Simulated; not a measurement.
# Relaxation around a Cu interstitial in GaN

A Cu interstitial in GaN, a crystal with space group P6₃mc: charge state +1, in a supercell of 73 atoms. The atoms were relaxed with r²SCAN.

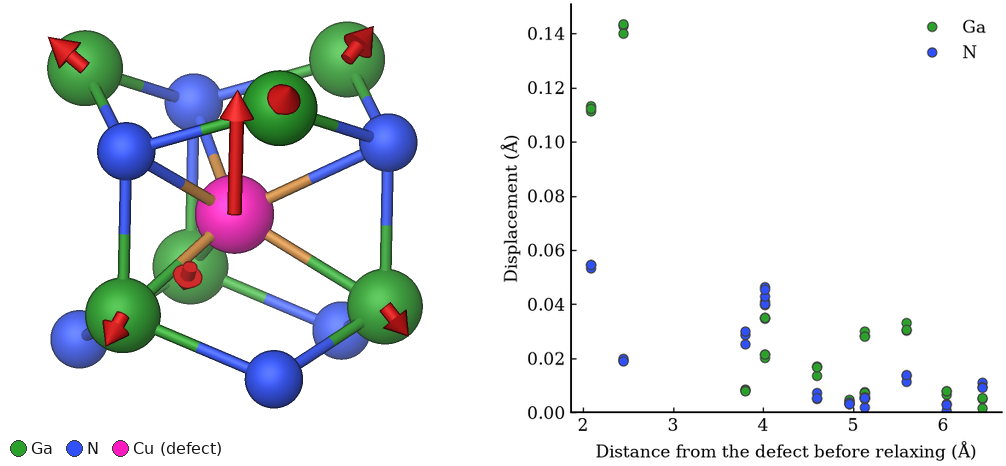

Left: the surroundings of the defect before relaxing, with arrows 4 times as long as the displacements. Right: how far each other atom moves.

The nearest neighbours of the Cu atom are three N and three Ga. Some of them move toward it and others away: N from 2.08 Å to 1.99 Å; Ga from 2.08 Å to 2.39 Å. Three Ga from farther out come as near as that, 2.36 Å away. Cu itself leaves the site's centre by 0.37 Å. The largest displacement of another atom is 0.14 Å; beyond 4.8 Å, half the shortest distance between a defect and its periodic image, no atom moves by more than 0.04 Å.

The run (relaxation of atoms, r2SCAN, Ga36CuN36, 73 atoms, charge +1, k-mesh 1×1×1, cutoff 500 eV) took 3.8 min on 4 threads of Arm Neoverse V2, shared host.
